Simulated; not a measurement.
**Starting-point dependence of the GW gap of GaS (P6_3/mmc)**

How much of the starting functional survives in the G0W0 gap of GaS (P6_3/mmc)?

Method: G0W0 on several functionals, plane waves, PAW.

In doubt: masses and optical values from hybrid runs of this build are listed as unsure (step 4), which bears on the screening that GW takes from such a start.

## Step 1: Starting point

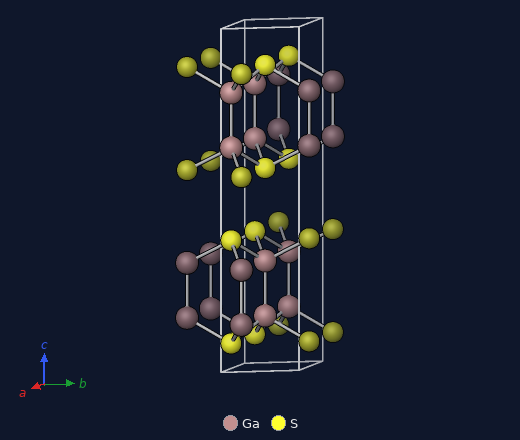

The cell as given, slightly off an axis (gallium pink, sulfur yellow). 2×1×1 cells are drawn. Some periodic images of atoms are drawn too.

The cell and positions come from the Crystallography Open Database and are kept as given unless a step says otherwise. The default PAW set here is soft_2. Its files were made with PBE.

## Step 2: G0W0 on PBEsol

G0W0 replaces the xc potential by the self-energy, built once from these orbitals. Only a window of levels is corrected, while the sums run over the empty bands that the input names.

This step: G0W0 on PBEsol, plane waves, PAW.

input.yaml

```yaml
crystal:
  lattice:
    - [3.585, 0.0, 0.0]
    - [-1.7925, 3.1047010726, 0.0]
    - [0.0, 0.0, 15.5]
  atoms:
    - { symbol: Ga, position: [0.3333333333, 0.6666666667, 0.17] }
    - { symbol: Ga, position: [0.6666666667, 0.3333333333, 0.67] }
    - { symbol: Ga, position: [0.3333333333, 0.6666666667, 0.33] }
    - { symbol: Ga, position: [0.6666666667, 0.3333333333, 0.83] }
    - { symbol: S, position: [0.3333333333, 0.6666666667, 0.6] }
    - { symbol: S, position: [0.6666666667, 0.3333333333, 0.1] }
    - { symbol: S, position: [0.3333333333, 0.6666666667, 0.9] }
    - { symbol: S, position: [0.6666666667, 0.3333333333, 0.4] }
kpoints:
  mp_grid: { grid: [6, 6, 2] }
hamiltonian:
  xc: pbesol
scf:
  occupations: { method: fixed }
gw:
  n_empty_bands: 1278
  ecut_chi: 220.0
  qp_bands: [v2, c2]
  qp_kpoints: band_edges
  screening: { model: contour_deformation }
```

The run is started by

```
> dft run input.yaml --threads 3 --pin off --max-ram 64512MiB --backend cuda --events-out ev --progress --plain --runs-dir out --devices 1 --max-vram 24GiB  # rebuilt from the run's record
```

Numbers of over 12 decimals in the logs are rounded to 6 here.

Log:

```text
GPUs: using 1 of 1 available (devices: 1).
Engine: dft, x86_64-unknown-linux-gnu
Pseudopotentials: kind: paw
Pseudopotential: Ga, paw, valence charge 13, recommended cutoff 420 eV (normal), Ga.paw
Pseudopotential: S, paw, valence charge 6, recommended cutoff 420 eV (normal), S.paw
Functional definition: PBEsol
  exchange = pbesol_x
  correlation = pbesol_c
device memory: the entry about to start is reckoned to put 2.5 GiB on a device that reports 40.1 GiB free (of which the cap on the GPU budget leaves the run 24.0 GiB)
GPU FFT provider: cuFFT
GPU libraries: cuBLAS 13.8.2, cuFFT 12.4.0, cuSOLVER 12.3.4
Crystal: 8 atoms, lattice volume = 172.520 Å³
Basis set: ecut = 420 eV, 3333 PW (Γ)
Bands: 46, of which v1, the nominal top of the filled ones, is band 38 counted from 1 (37 counted from 0)
Symmetry: 24 space group operations
Space group: P63/mmc (ITA 194), of the structure as read, at distance tolerance 5.6e-5 Å
k-points: 14 of 72
Non-local potential: Ga, projectors of the file, l = 0: 2, l = 1: 2, l = 2: 3, l = 3: 1
Non-local potential: S, projectors of the file, l = 0: 2, l = 1: 2, l = 2: 2
PAW form: soft (Blöchl's): semilocal exchange-correlation on the pseudo side does not see the compensation charge
PAW frozen core: Ga, regenerated for the run's functional, and the local potential with it (the file was generated under x = pbe(κ = 0.804, μ = 0.219515), c = pbe(β = 0.066725))
PAW frozen core: S, regenerated for the run's functional, and the local potential with it (the file was generated under x = pbe(κ = 0.804, μ = 0.219515), c = pbe(β = 0.066725))
PAW one-centre angular grid: Ga, 590 points (default); XC on 64 Gauss nodes
PAW one-centre angular grid: S, 110 points (default); XC on 64 Gauss nodes
Initial density: superposition of atomic densities (neutral atoms: chi_scale 0, normalization atom), corrected by the library's trained network
Initial wavefunctions: pseudopotential atomic-orbital guess
GPU buffer pool allocated for 62208 grid points (all kernels)
GPU transforms: local potential and band sums: pruned to the plane-wave sphere, on 24×24×108
Functional: x = pbesol(κ = 0.804, μ = 0.123457), c = pbesol(β = 0.046)
SCF iter   1: F=—  HF=-18517.632264 eV  |F-HF|=—  |Δ(HF+E_count)|=         —  Δρ=4.98e-3  dr2=7.44e-2  ethr=1.77e-3  ⟨swp⟩=4.6  Hψ=2083  notcnv=0  defer=73
preconditioner: auto → Resta (q_TF=auto, 2.380 Å⁻¹)  ε∞=4.1  [insulator: Δε(μ)=1.399 eV  Ē_g=14.066 eV  n_scr=52 (ndim 8)  ℏωp=24.6 eV  f_vac=0.035  ε∞_Penn≈4.1]
SCF iter   2: F=—  HF=-18517.615382 eV  |F-HF|=—  |Δ(HF+E_count)|=   1.69e-2  Δρ=1.61e-3  dr2=5.68e-3  ethr=9.79e-5  ⟨swp⟩=2.4  Hψ=958  notcnv=0  defer=84
SCF iter   3: F=—  HF=-18517.614519 eV  |F-HF|=—  |Δ(HF+E_count)|=   8.63e-4  Δρ=6.19e-4  dr2=8.04e-4  ethr=7.48e-6  ⟨swp⟩=2.0  Hψ=804  notcnv=0  defer=84
SCF iter   4: F=—  HF=-18517.614566 eV  |F-HF|=—  |Δ(HF+E_count)|=   4.65e-5  Δρ=1.73e-4  dr2=4.03e-5  ethr=1.06e-6  ⟨swp⟩=2.0  Hψ=1091  notcnv=0  defer=84
SCF iter   5: F=—  HF=-18517.614562 eV  |F-HF|=—  |Δ(HF+E_count)|=   3.71e-6  Δρ=7.06e-5  dr2=1.11e-5  ethr=5.31e-8  ⟨swp⟩=2.0  Hψ=1123  notcnv=0  defer=53
SCF iter   6: F=—  HF=-18517.614564 eV  |F-HF|=—  |Δ(HF+E_count)|=   1.69e-6  Δρ=2.53e-5  dr2=1.59e-6  ethr=1.46e-8  ⟨swp⟩=2.0  Hψ=1110  notcnv=0  defer=53
SCF iter   7: F=-18517.614565 eV  HF=-18517.614565 eV  |F-HF|=9.10e-8  |Δ(HF+E_count)|=   1.23e-6  Δρ=5.13e-6  dr2=7.64e-8  ethr=1.32e-10  ⟨swp⟩=7.8  Hψ=2723  notcnv=0
SCF 1 converged in 7 iterations: F = -18517.614565 eV  dr2 = 7.64e-8
  greatest PAW one-centre occupation: 0.995 electrons in one spin orbital (limit 2), on the Ga atom at site 2 (counted from 0), in its partial waves of l = 2
device memory: the entry about to start is reckoned to put 3.1 GiB (of the 3.2 GiB reckoned in all, the device holds 0.1 GiB already) on a device that reports 40.0 GiB free (of which the cap on the GPU budget leaves the run 24.0 GiB)
NSCF: frozen V_eff on 14 k-points
the band table was solved once the SCF had ended and its energy, with any forces and stress, was formed, with the checks that follow a solve (2676 applications of the Hamiltonian). They found nothing against the state; the energy, forces and stress were not computed again (output.eigenvalues in the input reference)
device memory: the entry about to start is reckoned to put 7.8 GiB on a device that reports 40.1 GiB free (of which the cap on the GPU budget leaves the run 24.0 GiB)
NSCF: frozen V_eff on 14 k-points
G₀W₀ screening: q 1/14
[... further progress lines ...]
SCF converged after 7 iterations
Free energy (F): -18517.614565 eV
Harris-Foulkes:  -18517.614565 eV  (|F-HF|=9.10e-8)
Internal energy: -18517.614565 eV  (E = F + TS)
E sigma→0 (E₀):  -18517.614565 eV
Fermi energy:    6.263908 eV
--- Per-component energies (eV) ---
  E_band       = -323.544206
  E_kinetic    = 887.246038
  E_local      = -9996.424882  (includes V_loc(G=0)·N_el)
  E_nonlocal   = 1820.589922
  E_hartree    = 4606.367161
  E_xc         = -656.703869
  E_vxc        = -579.475738  (∫ρ·V_xc dr)
  E_paw        = -10136.615413  (= ΣΔE_a)
  E_vpaw       = -1668.232695  (= ΣTr[D̂ρ^β])
  E_aug_tail   = -0.000447  (compensation charges beyond the density's cutoff)
  E_ewald      = -5045.772784
  E_core_change = 3.699709  (= ΣΔE_core)
  E_smearing   = -0.000000  (= −TS)
  E_closure    = 0.000000  (closes the sum)
  Σ components = -18517.614565   (vs F -18517.614565, Δ=0.00e0)
--- Band table (eV; the first three rows and the last of 14) ---
  k-point 0: bands = [... 34 lower, 4.7668, 4.8356, 4.8356, 6.2639, 7.7991, 8.5170, 8.9770, 9.1912, ... 4 higher]
  k-point 1: bands = [... 34 lower, 4.8051, 4.8051, 5.5094, 5.5094, 8.2582, 8.2582, 9.0649, 9.0649, ... 4 higher]
  k-point 2: bands = [... 34 lower, 4.3538, 4.4916, 5.1597, 6.0487, 8.9199, 9.2018, 9.2562, 9.5417, ... 4 higher]
  k-point 13: bands = [... 34 lower, 3.6900, 3.6900, 4.4140, 4.4140, 8.1585, 8.1585, 9.2594, 9.2594, ... 4 higher]
--- G₀W₀: contour deformation, 7 samples at zero and on the imaginary axis and 1 off it, 72 q-points, 1278 empty bands' worth ---
  eigenvalues of the whole cell's RPA ε∞ on this k-mesh (on a slab, of 1 + 4πα/V) = 5.5772, 7.0906, 7.0906; static W/v taken at q = 0 is 0.144729
  gw.qp_kpoints: band_edges: 11 of 14 stored k-points solved, in 1 pass; an edge of the gap read off the rows below is read off those points alone
    valence top: of the k-points left out ik 9 came nearest to being solved in a further pass, in band 38 (counted from 1, as in the quasiparticle table): it holds the edge there only if its correction is more favourable than any solved in that band by at least 0.817 eV; those differ by 0.077 eV
    conduction bottom: of the k-points left out ik 10 came nearest to being solved in a further pass, in band 39 (counted from 1, as in the quasiparticle table): it holds the edge there only if its correction is more favourable than any solved in that band by at least 0.749 eV; those differ by 0.165 eV
    ik  band        ε_KS         Σx   Σc(E_QP)       V_xc       Z   E_QP_lin       E_QP  E_QP is
     0    37      4.8356   -19.2271     1.7867   -16.6015  0.7554     3.9866     3.9967  root
     0    38      6.2639   -17.4821     1.1624   -15.5132  0.7626     5.4503     5.4574  root
     0    39      7.7991   -10.4548    -4.1329   -14.8579  0.7876     8.0700     8.0693  root
     0    40      8.5170   -10.5278    -4.3082   -15.1529  0.7779     8.8350     8.8338  root
     1    37      5.5094   -16.6504     1.2217   -14.6371  0.7614     4.7091     4.7178  root
     1    38      5.5094   -16.6504     1.2217   -14.6371  0.7614     4.7091     4.7178  root
     1    39      8.2582   -10.8426    -4.1242   -15.2325  0.7803     8.5247     8.5240  root
     1    40      8.2582   -10.8426    -4.1242   -15.2325  0.7803     8.5247     8.5240  root
     2    37      5.1597   -16.3089     1.4713   -13.9909  0.7606     4.3011     4.3131  root
     2    38      6.0487   -17.3950     1.2452   -15.3290  0.7622     5.2199     5.2280  root
     2    39      8.9199   -10.7599    -4.3637   -15.4399  0.7747     9.2375     9.2362  root
     2    40      9.2018   -10.6869    -4.4934   -15.5323  0.7693     9.5556     9.5539  root
     3    37      5.6691   -17.0347     1.3442   -14.8605  0.7614     4.8298     4.8391  root
     3    38      5.6691   -17.0347     1.3442   -14.8605  0.7614     4.8298     4.8391  root
     3    39      9.0444   -10.4972    -4.3922   -15.2139  0.7738     9.3703     9.3689  root
     3    40      9.0444   -10.4972    -4.3922   -15.2139  0.7738     9.3703     9.3689  root
     4    37      5.0504   -16.4602     1.4248   -14.2024  0.7598     4.2063     4.2174  root
     4    38      5.1488   -16.6649     1.4060   -14.4071  0.7618     4.2862     4.2970  root
     4    39      7.9671    -7.5048    -3.8653   -11.5846  0.7951     8.1822     8.1817  root
     4    40      8.4444    -9.5206    -4.1911   -14.0250  0.7837     8.7588     8.7577  root
     5    37      5.1137   -16.6160     1.4209   -14.3539  0.7605     4.2616     4.2725  root
     5    38      5.1137   -16.6160     1.4209   -14.3539  0.7605     4.2616     4.2725  root
     5    39      8.2147    -7.8877    -3.9241   -12.0382  0.7910     8.4415     8.4410  root
     5    40      8.2147    -7.8877    -3.9241   -12.0382  0.7910     8.4415     8.4410  root
[...]
12    37      4.2888   -15.9568     1.4519   -13.6424  0.7633     3.4140     3.4264  root
    12    38      4.2888   -15.9568     1.4519   -13.6424  0.7633     3.4140     3.4264  root
    12    39      7.9238    -6.9363    -3.6214   -10.7168  0.7940     8.0831     8.0828  root
    12    40      8.4682    -7.7065    -3.7722   -11.6592  0.7853     8.6491     8.6487  root
    13    37      4.4140   -16.6181     1.6003   -14.1495  0.7581     3.5332     3.5459  root
    13    38      4.4140   -16.6181     1.6003   -14.1495  0.7581     3.5332     3.5459  root
    13    39      8.1585    -7.2125    -3.6855   -11.0660  0.7908     8.3267     8.3264  root
    13    40      8.1585    -7.2125    -3.6855   -11.0660  0.7908     8.3267     8.3264  root
```

It took 2.1 min on 1 × NVIDIA H100 80GB HBM3 (shared by 3 runs) with 3 threads of AMD EPYC 7R13 (Zen 3), shared host; peak memory 5.7 GiB.

This step gave:

| Quantity | Value |
| --- | --- |
| bands summed | 1316 |
| RPA ε∞ on this mesh (eigenvalues) | 5.577, 7.091, 7.091 |
| plane waves in the screening matrix | 1327 |
| q-points in the mesh | 72 |
| G0W0 gap on the mesh | 2.440 eV |
| k of the valence top | 0, 0, 0 |
| k of the conduction bottom | 0, -0.5, 0 |
| starting gap on the mesh | 1.461 eV |
| Z at the valence top | 0.7626 |
| Z at the conduction bottom | 0.7925 |
| least direct G0W0 gap on the computed points | 2.612 eV |

The gap on the mesh goes from 1.46 eV to 2.44 eV, a correction of +0.98 eV. Between the two edge states, bare exchange in place of the xc potential would open the gap by 5.82 eV, and correlation takes back 4.84 eV.

## Step 3: G0W0 on PBE

The same correction from a different start measures what one shot leaves open.

This step: G0W0 on PBE, plane waves, PAW.

Edit input.yaml of step 2 so:

```diff
@@ -17,3 +17,3 @@
 hamiltonian:
-  xc: pbesol
+  xc: pbe
 scf:
```

Log:

```text
GPUs: using 1 of 1 available (devices: 1).
[...]
GPU FFT provider: cuFFT
GPU libraries: cuBLAS 13.8.2, cuFFT 12.4.0, cuSOLVER 12.3.4
Crystal: 8 atoms, lattice volume = 172.520 Å³
Basis set: ecut = 420 eV, 3333 PW (Γ)
Bands: 46, of which v1, the nominal top of the filled ones, is band 38 counted from 1 (37 counted from 0)
[... 1 set-up line as in the run before ...]
[...]
k-points: 14 of 72
[...]
GPU buffer pool allocated for 62208 grid points (all kernels)
[...]
SCF iter   1: F=—  HF=-18745.454838 eV  |F-HF|=—  |Δ(HF+E_count)|=         —  Δρ=1.20e-3  dr2=2.10e-3  ethr=1.77e-3  ⟨swp⟩=4.6  Hψ=2102  notcnv=0  defer=70
[...]
SCF iter   6: F=-18745.455248 eV  HF=-18745.455248 eV  |F-HF|=1.19e-7  |Δ(HF+E_count)|=   1.83e-6  Δρ=6.23e-6  dr2=8.73e-8  ethr=1.32e-10  ⟨swp⟩=7.9  Hψ=2454  notcnv=0
SCF 1 converged in 6 iterations: F = -18745.455248 eV  dr2 = 8.73e-8
[...]
NSCF: frozen V_eff on 14 k-points
[...]
G₀W₀ screening: q 1/14
[... further progress lines ...]
SCF converged after 6 iterations
Free energy (F): -18745.455248 eV
[...]
Internal energy: -18745.455248 eV  (E = F + TS)
E sigma→0 (E₀):  -18745.455248 eV
Fermi energy:    6.352174 eV
[...]
--- Band table (eV; the first three rows and the last of 14) ---
  k-point 0: bands = [... 34 lower, 4.9021, 4.9269, 4.9269, 6.3522, 7.9957, 8.6947, 9.1915, 9.4005, ... 4 higher]
  k-point 1: bands = [... 34 lower, 4.8968, 4.8968, 5.6258, 5.6258, 8.4362, 8.4362, 9.2779, 9.2779, ... 4 higher]
  k-point 2: bands = [... 34 lower, 4.4525, 4.5880, 5.2769, 6.1373, 9.0819, 9.3544, 9.4471, 9.7249, ... 4 higher]
  k-point 13: bands = [... 34 lower, 3.8033, 3.8033, 4.5171, 4.5171, 8.3517, 8.3517, 9.4114, 9.4114, ... 4 higher]
[...]
0    37      4.9269   -19.2720     1.8048   -16.6147  0.7565     4.0641     4.0744  root
     0    38      6.3522   -17.5461     1.1909   -15.5215  0.7639     5.5109     5.5185  root
     0    39      7.9957   -10.4477    -4.1228   -14.7564  0.7888     8.1818     8.1815  root
     0    40      8.6947   -10.5467    -4.2913   -15.0891  0.7793     8.9464     8.9457  root
     1    37      5.6258   -16.7470     1.2631   -14.6354  0.7627     4.7671     4.7773  root
     1    38      5.6258   -16.7470     1.2631   -14.6354  0.7627     4.7671     4.7773  root
     1    39      8.4362   -10.8221    -4.1219   -15.1455  0.7818     8.6382     8.6378  root
     1    40      8.4362   -10.8221    -4.1219   -15.1455  0.7818     8.6382     8.6378  root
[...]
13    37      4.5171   -16.6499     1.6206   -14.0947  0.7597     3.5682     3.5826  root
    13    38      4.5171   -16.6499     1.6206   -14.0947  0.7597     3.5682     3.5826  root
    13    39      8.3517    -7.2154    -3.6547   -10.9147  0.7921     8.3962     8.3962  root
    13    40      8.3517    -7.2154    -3.6547   -10.9147  0.7921     8.3962     8.3962  root
```

Run time: 85 s. Hardware: 1 × NVIDIA H100 80GB HBM3 (shared by 3 runs) with 3 threads; peak memory 5.7 GiB.

This step gave:

* bands summed: 1316
* RPA ε∞ on this mesh (eigenvalues): 5.329, 6.815, 6.815
* plane waves in the screening matrix: 1327
* q-points in the mesh: 72
* G0W0 gap on the mesh: 2.458 eV
* k of the valence top: 0, 0, 0
* k of the conduction bottom: 0, -0.5, 0
* starting gap on the mesh: 1.576 eV
* Z at the valence top: 0.7639
* Z at the conduction bottom: 0.7940
* least direct G0W0 gap on the computed points: 2.663 eV

Against the run with 6×6×2 mesh, 1278 empty bands, screening to 220 eV on PBEsol, the gap moves by +0.018 eV, while the start moved by +0.11 eV.

## Step 4: G0W0 on HSE06

This step: G0W0 on HSE06, plane waves, PAW.

Edit input.yaml of step 3 so:

```diff
@@ -17,3 +17,3 @@
 hamiltonian:
-  xc: pbe
+  xc: hse06
 scf:
```

Log:

```text
GPUs: using 1 of 1 available (devices: 1).
[...]
davidson cushion auto → on  (no smearing: the cushion is to keep the highest requested band from converging to the state above it; pin scf.eigensolver.cushion to override)
[...]
GPU FFT provider: cuFFT
GPU libraries: cuBLAS 13.8.2, cuFFT 12.4.0, cuSOLVER 12.3.4
Crystal: 8 atoms, lattice volume = 172.520 Å³
Basis set: ecut = 420 eV, 3333 PW (Γ)
[...]
1    39      8.9138   -10.2632    -4.1015   -14.3597  0.8083     8.9087     8.9087  root
     1    40      8.9138   -10.2632    -4.1015   -14.3597  0.8083     8.9087     8.9087  root
[...]
13    37      3.8976   -16.4370     1.3942   -14.4568  0.7904     3.3078     3.3116  root
    13    38      3.8976   -16.4370     1.3942   -14.4568  0.7904     3.3078     3.3116  root
    13    39      8.5364    -6.8223    -3.5402   -10.3500  0.8167     8.5239     8.5239  root
    13    40      8.5364    -6.8223    -3.5402   -10.3500  0.8167     8.5239     8.5239  root
[key lines of the parts left out:]
Free energy (F): -18749.845900 eV
Fermi energy:    5.853151 eV
```

The job ended after 6.4 min (1 × NVIDIA H100 80GB HBM3 (shared by 3 runs) with 3 threads; peak memory 6.3 GiB; 8.3 min of CPU time).

This step gave:

```
bands summed                                 : 1316
RPA ε∞ on this mesh (eigenvalues)            : 4.344, 5.443, 5.443
plane waves in the screening matrix          : 1327
G0W0 gap on the mesh                         : 2.802 eV
k of the valence top                         : 0, 0, 0
k of the conduction bottom                   : 0, -0.5, 0
starting gap on the mesh                     : 2.275 eV
least direct G0W0 gap on the computed points : 3.140 eV
```

Against the run with 6×6×2 mesh, 1278 empty bands, screening to 220 eV on PBE, the gap moves by +0.34 eV, while the start moved by +0.70 eV.

## Step 5: The starts together

All on the 6×6×2 mesh with 1278 empty bands and screening to 220 eV. Times are wall times on 1 × NVIDIA H100 80GB HBM3 (shared by 3 runs) with 3 threads of AMD EPYC 7R13 (Zen 3), shared host, good to a factor of about two.

```
 start  starting gap (eV)  shift (eV)  G0W0 gap (eV)  RPA ε∞ (harmonic mean)  Z (valence, conduction)     time
PBEsol               1.46       +0.98           2.44                    6.50               0.76, 0.79  2.1 min
   PBE               1.58       +0.88           2.46                    6.24               0.76, 0.79     85 s
 HSE06               2.28       +0.53           2.80                    5.02               0.79, 0.82  6.4 min
```

How the two edges are built up, in eV (the quasiparticle level is the starting level plus Σx plus Σc less Vxc):

| run | edge | start | Σx | Σc | Vxc | Z | QP |
| --- | --- | --- | --- | --- | --- | --- | --- |
| PBEsol | valence top | 6.26 | -17.48 | 1.16 | -15.51 | 0.76 | 5.46 |
| PBEsol | conduction bottom | 7.73 | -8.14 | -3.68 | -11.99 | 0.79 | 7.90 |
| PBE | valence top | 6.35 | -17.55 | 1.19 | -15.52 | 0.76 | 5.52 |
| PBE | conduction bottom | 7.93 | -8.09 | -3.65 | -11.79 | 0.79 | 7.98 |
| HSE06 | valence top | 5.85 | -17.49 | 1.11 | -15.84 | 0.79 | 5.31 |
| HSE06 | conduction bottom | 8.13 | -7.64 | -3.55 | -11.18 | 0.82 | 8.11 |

For a hybrid start, Vxc holds its share of exact exchange.

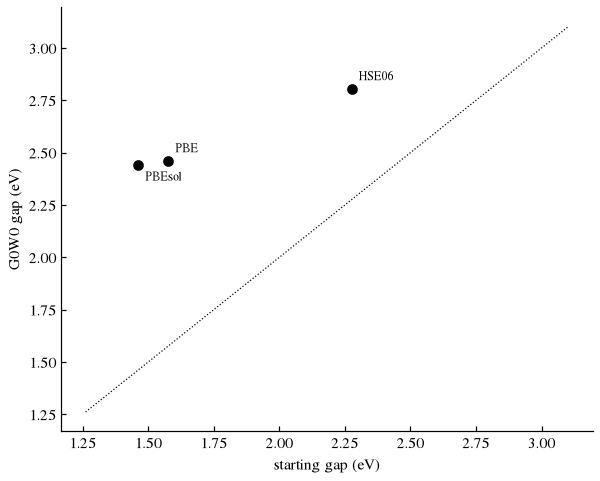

G0W0 gap against starting gap; on the dotted line the correction would vanish.

## Step 6: Results

| Item | Value |
| --- | --- |
| G0W0@PBEsol | 2.44 eV (start 1.46 eV) |
| G0W0@PBE | 2.46 eV (start 1.58 eV) |
| G0W0@HSE06 | 2.80 eV (start 2.28 eV) |
| known limits | not at the basis limit; no spin-orbit coupling |

In words: The starting gaps span 0.81 eV and the G0W0 gaps 0.36 eV. Between PBEsol and HSE06, 0.36 eV of the 0.81 eV survives, 45 %. HSE06 screens less than PBEsol (ε∞ 5.02 against 6.50). Of the 0.36 eV by which its G0W0 gap is higher, the correlation part gives +0.17 eV, and exchange with the one-particle terms, which follow the orbitals, +0.19 eV. The smallest correction, +0.53 eV, is on HSE06, the start nearest to reproducing itself. Bands and cutoff are finite, so the gap is not at the basis limit. The miss can reach some tenths of an eV and take either sign; the mesh is an error of its own. The many-body steps are scalar-relativistic: spin-orbit coupling is not in them.

[Paths, hosts, dates, memory and timing lines, banners, echoed tables and standing remarks are left out of the program output.]

[Logs are printed without paths, hosts, clocks, repeated set-up lines and the standing remarks that a program may print on its own settings, such as how far it seeks lower states.]

[Runs of the session that timed out or met a known fault of the program may be left out.]

[Cells called generated may have been cut or substituted from an entry of the Crystallography Open Database or the Materials Project.]

[Hosts, paths, dates, database ids (printed as entryN), source tags and the programs' standing remarks are cut or masked in the printed files.]
